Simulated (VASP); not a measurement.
# InAs: density of states

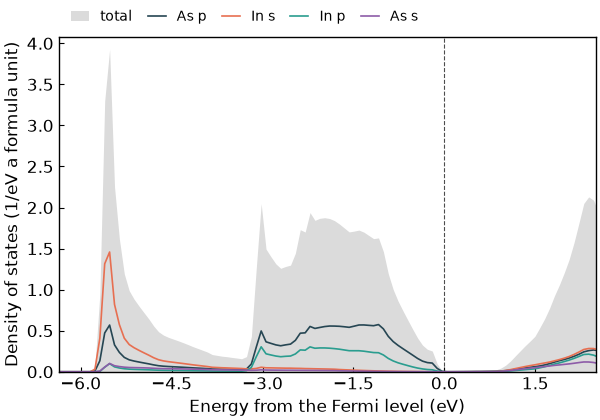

InAs (space group F4̄3m, No. 216), with a = 6.093 Å. Computed with PBEsol in VASP (9 × 9 × 9 k-points). The cell was relaxed with PBEsol. Zero is the Fermi level.

At the Fermi level there are 0.00022 states per eV and formula unit. The Fermi level lies in a dip, since the 2 eV below it average 1.1. From about −5.8 eV up to zero the filled states follow one another without a break and hold 6 electrons a formula unit. The run's other 12 electrons a formula unit lie deeper. The curves by orbital count only what lies inside spheres round the atoms. The run leaves out spin–orbit coupling, which for In splits and shifts bands noticeably.

Measured cost: 19 s on 2 MPI ranks of AMD EPYC 7R43 (Zen 3), shared host (VASP, SCF and DOS, PBEsol, InAs, 2 atoms, k-mesh 9×9×9, cutoff 400 eV).
